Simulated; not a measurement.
# Nudged elastic band of Zn8O6F (charge −1) (part 1 of 3)

Zn8O6F (defect cell, 15 atoms in the cell, total charge −1), computed with DFT PBE-D3(BJ), scalar-relativistic, plane waves, PAW, PAW set soft_1, no spin polarisation.

The structure derives from a Materials Project entry. It belongs to a series of runs on one base structure; here: band between the two ends.

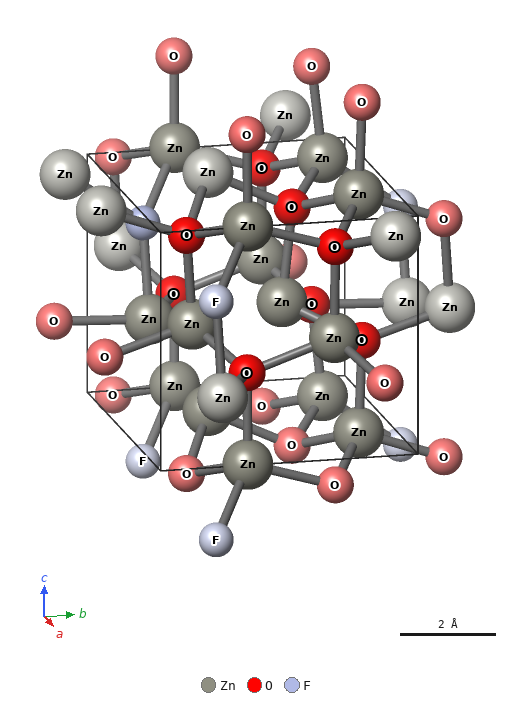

**Figure 1.** The starting structure (ball-and-stick view of the cell of the calculation, seen slightly off an axis; neighbours outside the cell are drawn fainter). An atom can appear more than once, as a periodic image.

Input file
```yaml
crystal:
  lattice:
    - [-3.237351, -5.607256, 0.0]
    - [4.856027, -2.803628, 0.0]
    - [0.0, 0.0, 5.222061]
  atoms:
    - { symbol: Zn, position: [0.51900133, 0.6083325, 0.50841659] }
    - { symbol: Zn, position: [0.50118445, 0.32598375, 0.06559235] }
    - { symbol: O, position: [0.50866531, 0.65089741, 0.89957353] }
    - { symbol: Zn, position: [0.26564876, 0.16527735, 0.38307419] }
    - { symbol: Zn, position: [0.26634042, 0.83765983, 0.01416606] }
    - { symbol: F, position: [0.21501551, 0.15500231, 0.77066858] }
    - { symbol: O, position: [0.26765066, 0.79537231, 0.40104012] }
    - { symbol: Zn, position: [-0.00246978, 0.67607465, 0.51103507] }
    - { symbol: Zn, position: [0.00075579, 0.33865401, 0.00393154] }
    - { symbol: O, position: [0.00614559, 0.67701603, 0.8957394] }
    - { symbol: O, position: [-0.01520534, 0.34047728, 0.38311497] }
    - { symbol: Zn, position: [0.70977056, 0.2060691, 0.50542003] }
    - { symbol: Zn, position: [0.75032464, 0.84024096, 0.02076664] }
    - { symbol: O, position: [0.74517984, 0.17328043, 0.89263895] }
    - { symbol: O, position: [0.74566116, 0.85558917, 0.40376337] }
total_charge: -1
basis:
  ecutwfc: 420.0
kpoints:
  mp_grid: { grid: [2, 2, 2] }
hamiltonian:
  xc: pbe
  dispersion: d3bj
  pseudopotentials: { kind: paw, paw: { folder: soft_1 } }
scf:
  occupations: { method: fermi_dirac, width: 0.05 }
  lower_state_search: "off"
neb:
  images: 7
  f_tol: 0.05
  initial_path: idpp
  max_iterations: 21
  spring: { min: 2.0, max: 10.0 }
  final_atoms:
    - { symbol: Zn, position: [0.48267232, 0.66149527, 0.51393382] }
    - { symbol: Zn, position: [0.48259589, 0.33218344, -0.11608598] }
    - { symbol: O, position: [0.48139755, 0.70186077, 0.900453] }
    - { symbol: Zn, position: [0.24805685, 0.17294161, 0.56575828] }
    - { symbol: Zn, position: [0.23063162, 0.89002682, 0.00844185] }
    - { symbol: F, position: [0.53390573, 0.34501014, 1.27117554] }
    - { symbol: O, position: [0.24026458, 0.84817754, 0.39958806] }
    - { symbol: Zn, position: [-0.00151563, 0.65885126, 0.52104734] }
    - { symbol: Zn, position: [0.03850212, 0.29231478, 0.00619095] }
    - { symbol: O, position: [0.00378979, 0.64275546, 0.90397798] }
    - { symbol: O, position: [0.00390962, 0.32559747, 0.3935279] }
    - { symbol: Zn, position: [0.74802117, 0.16015974, 0.50450942] }
    - { symbol: Zn, position: [0.75135954, 0.82193329, 0.0109995] }
    - { symbol: O, position: [0.76350467, 0.15780579, 0.8837683] }
    - { symbol: O, position: [0.74290504, 0.82221974, 0.39547614] }
  order_check: false
```

Command:
```bash
dft run input.yaml --threads 1 --pin off --max-ram 3072MiB --backend cpu --events-out ev --progress --plain --runs-dir out
```

What the program printed
```
Warning: neb: disabling space-group detection — the band's intermediate images generally break the endpoint symmetry, so no spatial operation reduces the k-mesh or symmetrises the density, except that a semilocal band can use its path's symmetry ahead of convergence; time reversal is kept, so that k and −k are solved as one point where they differ and the mesh holds both, and exact exchange and, on two spinor components, a DFT+U term hold to it where the run has them: on two components no moment then forms, and a state that bears one, which a typed moment (crystal.atoms[].spin; refused beside efield: under a hybrid functional) reaches, can lie lower, under hf by electronvolts; crystal.symmetry.detect: false (a key that needs symmetry detection or time reversal refuses this as the deck is read) with time_reversal: false beside it drops time reversal too
Warning: between the path's two end points as given, atom 5 moves 3.497 Å, but a periodic copy of its final position lies 3.493 Å from its initial position (atoms with a nearer copy: 1). The path is placed between the positions as given. If the final geometry was wrapped back into the cell, it goes the long way round and its barrier is wrong: give each position of final_atoms that was wrapped, be it another atom's, in the copy that is meant, in a crystal or on a slab the one nearest to the atom's initial position, of atoms alone in their cell the one beside the others as in crystal.atoms, all in one place with crystal.atoms. If the atom really moves that far, or all atoms stand shifted by as much, ignore this warning
Engine: dft, aarch64-unknown-linux-gnu
Pseudopotentials: kind: paw
Pseudopotential: Zn, paw, valence charge 12, recommended cutoff 420 eV (normal), [file]
Pseudopotential: O, paw, valence charge 6, recommended cutoff 420 eV (normal), [file]
Pseudopotential: F, paw, valence charge 7, recommended cutoff 420 eV (normal), [file]
Functional definition: PBE
  parameter kappa = 0.804
  parameter beta = 0.06672455060314922
  exchange = pbe_x(kappa = kappa, mu = beta*pi^2/3)
  correlation = pbe_c(beta = beta)
NEB image 0
Crystal: 15 atoms, lattice volume = 189.589 Å³
Basis set: ecut = 420 eV, 3719 PW (Γ), exchange–correlation on 90×80×72 points (8 copies of the dense FFT grid, shifted against one another)
Bands: 85, of which v1, the nominal top of the filled ones, is band 70 counted from 1 (69 counted from 0)
Symmetry: 1 space group operations
k-points: 8
Non-local potential: Zn, projectors of the file, l = 0: 2, l = 1: 2, l = 2: 3, l = 3: 1
Non-local potential: O, projectors of the file, l = 0: 2, l = 1: 2, l = 2: 1
Non-local potential: F, projectors of the file, l = 0: 2, l = 1: 2, l = 2: 1
PAW form: soft (Blöchl's): semilocal exchange-correlation on the pseudo side does not see the compensation charge
PAW one-centre angular grid: Zn, 590 points (default); XC on 64 Gauss nodes
PAW one-centre angular grid: O, 110 points (default); XC on 64 Gauss nodes
PAW one-centre angular grid: F, 110 points (default); XC on 64 Gauss nodes
Initial density: superposition of atomic densities (chi_scale 0.1, normalization cell, long waves kept (reshape's long-wave potential 0.57 eV rms))
Initial wavefunctions: pseudopotential atomic-orbital guess
Functional: x = pbe(κ = 0.804, μ = 0.2195149727645171), c = pbe(β = 0.06672455060314922)
SCF iter   1: F=—  HF=-30774.340756 eV  |F-HF|=—  |Δ(HF+E_count)|=         —  Δρ=2.26e-1  dr2=1.21e2  ethr=3.10e-3  ⟨swp⟩=6.4  Hψ=3075  notcnv=0  defer=16
preconditioner: auto → Kerker (q_TF=auto, 2.594 Å⁻¹)  [metal: Δε(μ)=0.056 eV  Ē_g=12.962 eV  σ=0.050 eV  W_gap=0.26  n_scr=56 (ndim 8)  ℏωp=31.9 eV  f_vac=0.004  D(μ)=6.33/eV (n_scr^D=44)]
SCF iter   2: F=—  HF=-30766.461214 eV  |F-HF|=—  |Δ(HF+E_count)|=    7.88e0  Δρ=1.10e-1  dr2=3.21e1  ethr=3.10e-3  ⟨swp⟩=3.0  Hψ=1437  notcnv=0  defer=57
preconditioner: auto → Resta (q_TF=auto, 2.594 Å⁻¹)  ε∞=7.6  [insulator: Δε(μ)=0.400 eV  Ē_g=12.393 eV  σ=0.050 eV  W_gap=0.96  n_scr=56 (ndim 8)  ℏωp=31.9 eV  f_vac=0.003  D(μ)=0.19/eV (n_scr^D=0)  ε∞_Penn≈7.6]
SCF iter   3: F=—  HF=-30763.014290 eV  |F-HF|=—  |Δ(HF+E_count)|=    3.45e0  Δρ=4.43e-2  dr2=7.03e0  ethr=3.10e-3  ⟨swp⟩=3.0  Hψ=1453  notcnv=0  defer=61
SCF iter   4: F=—  HF=-30761.847322 eV  |F-HF|=—  |Δ(HF+E_count)|=    1.17e0  Δρ=2.56e-2  dr2=2.93e0  ethr=3.10e-3  ⟨swp⟩=2.9  Hψ=1277  notcnv=0  defer=59
SCF iter   5: F=—  HF=-30761.170786 eV  |F-HF|=—  |Δ(HF+E_count)|=   6.77e-1  Δρ=9.60e-3  dr2=4.89e-1  ethr=2.09e-3  ⟨swp⟩=3.0  Hψ=891  notcnv=0  defer=57
SCF iter   6: F=—  HF=-30761.052210 eV  |F-HF|=—  |Δ(HF+E_count)|=   1.19e-1  Δρ=6.14e-3  dr2=1.49e-1  ethr=3.49e-4  ⟨swp⟩=3.4  Hψ=974  notcnv=0  defer=57
SCF iter   7: F=—  HF=-30761.022901 eV  |F-HF|=—  |Δ(HF+E_count)|=   2.93e-2  Δρ=4.15e-3  dr2=4.79e-2  ethr=1.07e-4  ⟨swp⟩=3.4  Hψ=1261  notcnv=0  defer=55
SCF iter   8: F=—  HF=-30761.013039 eV  |F-HF|=—  |Δ(HF+E_count)|=   9.86e-3  Δρ=2.51e-3  dr2=1.72e-2  ethr=3.42e-5  ⟨swp⟩=2.0  Hψ=1186  notcnv=0  defer=55
SCF iter   9: F=—  HF=-30761.008797 eV  |F-HF|=—  |Δ(HF+E_count)|=   4.24e-3  Δρ=1.18e-3  dr2=4.30e-3  ethr=1.23e-5  ⟨swp⟩=2.4  Hψ=992  notcnv=0  defer=55
SCF iter  10: F=—  HF=-30761.007622 eV  |F-HF|=—  |Δ(HF+E_count)|=   1.18e-3  Δρ=1.57e-4  dr2=6.63e-5  ethr=3.07e-6  ⟨swp⟩=2.0  Hψ=1191  notcnv=0  defer=55
SCF iter  11: F=—  HF=-30761.007637 eV  |F-HF|=—  |Δ(HF+E_count)|=   1.54e-5  Δρ=7.30e-5  dr2=7.14e-6  ethr=4.74e-8  ⟨swp⟩=2.0  Hψ=1208  notcnv=0  defer=55
SCF iter  12: F=—  HF=-30761.007639 eV  |F-HF|=—  |Δ(HF+E_count)|=   2.12e-6  Δρ=5.25e-5  dr2=3.10e-6  ethr=5.10e-9  ⟨swp⟩=2.0  Hψ=1129  notcnv=0  defer=55
SCF iter  13: F=—  HF=-30761.007638 eV  |F-HF|=—  |Δ(HF+E_count)|=   1.10e-6  Δρ=1.35e-5  dr2=3.50e-7  ethr=2.21e-9  ⟨swp⟩=2.0  Hψ=1129  notcnv=0  defer=55
SCF iter  14: F=-30761.007638 eV  HF=-30761.007638 eV  |F-HF|=7.09e-8  |Δ(HF+E_count)|=   1.92e-7  Δρ=8.16e-6  dr2=8.41e-8  ethr=7.14e-11  ⟨swp⟩=4.4  Hψ=2357  notcnv=0
SCF 1 converged in 14 iterations: F = -30761.007638 eV  dr2 = 8.41e-8
  greatest PAW one-centre occupation: 0.989 electrons in one spin orbital (limit 2), on the Zn atom at site 4 (counted from 0), in its partial waves of l = 2
NSCF: frozen V_eff on 8 k-points
NEB image 8
SCF iter   1: F=—  HF=-30774.347782 eV  |F-HF|=—  |Δ(HF+E_count)|=         —  Δρ=2.26e-1  dr2=1.21e2  ethr=3.10e-3  ⟨swp⟩=6.4  Hψ=3080  notcnv=0  defer=16
preconditioner: auto → Kerker (q_TF=auto, 2.594 Å⁻¹)  [metal: Δε(μ)=0.070 eV  Ē_g=12.961 eV  σ=0.050 eV  W_gap=0.31  n_scr=56 (ndim 8)  ℏωp=31.9 eV  f_vac=0.004  D(μ)=6.34/eV (n_scr^D=44)]
SCF iter   2: F=—  HF=-30766.466197 eV  |F-HF|=—  |Δ(HF+E_count)|=    7.88e0  Δρ=1.09e-1  dr2=3.20e1  ethr=3.10e-3  ⟨swp⟩=3.0  Hψ=1435  notcnv=0  defer=58
preconditioner: auto → Resta (q_TF=auto, 2.594 Å⁻¹)  ε∞=7.6  [insulator: Δε(μ)=0.395 eV  Ē_g=12.392 eV  σ=0.050 eV  W_gap=0.96  n_scr=56 (ndim 8)  ℏωp=31.9 eV  f_vac=0.003  D(μ)=0.20/eV (n_scr^D=0)  ε∞_Penn≈7.6]
SCF iter   3: F=—  HF=-30763.012820 eV  |F-HF|=—  |Δ(HF+E_count)|=    3.45e0  Δρ=4.42e-2  dr2=7.02e0  ethr=3.10e-3  ⟨swp⟩=3.0  Hψ=1446  notcnv=0  defer=63
SCF iter   4: F=—  HF=-30761.845558 eV  |F-HF|=—  |Δ(HF+E_count)|=    1.17e0  Δρ=2.56e-2  dr2=2.93e0  ethr=3.10e-3  ⟨swp⟩=2.9  Hψ=1280  notcnv=0  defer=59
SCF iter   5: F=—  HF=-30761.171380 eV  |F-HF|=—  |Δ(HF+E_count)|=   6.74e-1  Δρ=9.59e-3  dr2=4.89e-1  ethr=2.09e-3  ⟨swp⟩=3.1  Hψ=895  notcnv=0  defer=57
SCF iter   6: F=—  HF=-30761.051466 eV  |F-HF|=—  |Δ(HF+E_count)|=   1.20e-1  Δρ=6.09e-3  dr2=1.46e-1  ethr=3.49e-4  ⟨swp⟩=3.4  Hψ=973  notcnv=0  defer=57
SCF iter   7: F=—  HF=-30761.022837 eV  |F-HF|=—  |Δ(HF+E_count)|=   2.86e-2  Δρ=4.14e-3  dr2=4.73e-2  ethr=1.05e-4  ⟨swp⟩=3.1  Hψ=1188  notcnv=0  defer=55
SCF iter   8: F=—  HF=-30761.013041 eV  |F-HF|=—  |Δ(HF+E_count)|=   9.80e-3  Δρ=2.49e-3  dr2=1.69e-2  ethr=3.38e-5  ⟨swp⟩=2.0  Hψ=1198  notcnv=0  defer=55
SCF iter   9: F=—  HF=-30761.008866 eV  |F-HF|=—  |Δ(HF+E_count)|=   4.18e-3  Δρ=1.17e-3  dr2=4.21e-3  ethr=1.21e-5  ⟨swp⟩=2.5  Hψ=1024  notcnv=0  defer=55
[...]
  greatest PAW one-centre occupation: 0.989 electrons in one spin orbital (limit 2), on the Zn atom at site 0 (counted from 0), in its partial waves of l = 2
NSCF: frozen V_eff on 8 k-points
NEB end point (image 0): max|allowed force component| = 2.188e-2 eV/Å (the criterion of neb.relax_end_points is 1.000e-2)
NEB end point (image 8): max|allowed force component| = 1.060e-2 eV/Å (the criterion of neb.relax_end_points is 1.000e-2)
NEB image 1
Initial density: superposition of atomic densities (chi_scale 0.1, normalization cell, long waves kept (reshape's long-wave potential 0.48 eV rms))
preconditioner: auto → Kerker (q_TF=auto, 2.594 Å⁻¹)  [metal: Δε(μ)=0.070 eV  Ē_g=13.056 eV  σ=0.050 eV  W_gap=0.31  n_scr=56 (ndim 8)  ℏωp=31.9 eV  f_vac=0.004  D(μ)=6.71/eV (n_scr^D=44)]
  greatest PAW one-centre occupation: 0.988 electrons in one spin orbital (limit 2), on the Zn atom at site 4 (counted from 0), in its partial waves of l = 2
NEB image 2
Initial density: superposition of atomic densities (chi_scale 0.1, normalization cell, long waves kept (reshape's long-wave potential 0.41 eV rms))
preconditioner: auto → Resta (q_TF=auto, 2.594 Å⁻¹)  ε∞=7.0  [insulator: Δε(μ)=0.193 eV  Ē_g=13.074 eV  σ=0.050 eV  W_gap=0.74  n_scr=56 (ndim 8)  ℏωp=31.9 eV  f_vac=0.003  D(μ)=2.23/eV (n_scr^D=6)  ε∞_Penn≈7.0]
preconditioner: auto → Kerker (q_TF=auto, 2.594 Å⁻¹)  [metal: Δε(μ)=0.016 eV  Ē_g=12.428 eV  σ=0.050 eV  W_gap=0.08  n_scr=56 (ndim 8)  ℏωp=31.9 eV  f_vac=0.003  D(μ)=4.88/eV (n_scr^D=28)]
NEB image 3
Initial density: superposition of atomic densities (chi_scale 0.1, normalization cell, long waves kept (reshape's long-wave potential 0.35 eV rms))
preconditioner: auto → Resta (q_TF=auto, 2.594 Å⁻¹)  ε∞=7.0  [insulator: Δε(μ)=0.241 eV  Ē_g=13.065 eV  σ=0.050 eV  W_gap=0.82  n_scr=56 (ndim 8)  ℏωp=31.9 eV  f_vac=0.002  D(μ)=1.17/eV (n_scr^D=2)  ε∞_Penn≈7.0]
NEB image 4
Initial density: superposition of atomic densities (chi_scale 0.1, normalization cell, long waves kept (reshape's long-wave potential 0.29 eV rms))
preconditioner: auto → Resta (q_TF=auto, 2.594 Å⁻¹)  ε∞=7.0  [insulator: Δε(μ)=0.201 eV  Ē_g=13.033 eV  σ=0.050 eV  W_gap=0.52  n_scr=56 (ndim 8)  ℏωp=31.9 eV  f_vac=0.001  D(μ)=3.60/eV (n_scr^D=18)  ε∞_Penn≈7.0]
  greatest PAW one-centre occupation: 0.989 electrons in one spin orbital (limit 2), on the Zn atom at site 1 (counted from 0), in its partial waves of l = 2
NEB image 5
Initial density: superposition of atomic densities (chi_scale 0.1, normalization cell, long waves kept (reshape's long-wave potential 0.26 eV rms))
preconditioner: auto → Resta (q_TF=auto, 2.594 Å⁻¹)  ε∞=7.0  [insulator: Δε(μ)=0.135 eV  Ē_g=12.994 eV  σ=0.050 eV  W_gap=0.58  n_scr=56 (ndim 8)  ℏωp=31.9 eV  f_vac=0.001  D(μ)=2.68/eV (n_scr^D=14)  ε∞_Penn≈7.0]
NEB image 6
Initial density: superposition of atomic densities (chi_scale 0.1, normalization cell, long waves kept (reshape's long-wave potential 0.31 eV rms))
preconditioner: auto → Resta (q_TF=auto, 2.594 Å⁻¹)  ε∞=7.0  [insulator: Δε(μ)=0.195 eV  Ē_g=12.996 eV  σ=0.050 eV  W_gap=0.73  n_scr=56 (ndim 8)  ℏωp=31.9 eV  f_vac=0.003  D(μ)=1.66/eV (n_scr^D=6)  ε∞_Penn≈7.0]
  greatest PAW one-centre occupation: 0.988 electrons in one spin orbital (limit 2), on the Zn atom at site 12 (counted from 0), in its partial waves of l = 2
```

The PBE-D3(BJ) path search behind this (15 atoms in its input) took 13 min of wall time on one thread of Arm Neoverse V2, with a peak memory of 0.82 GiB. The host was shared, and the program was a development build.
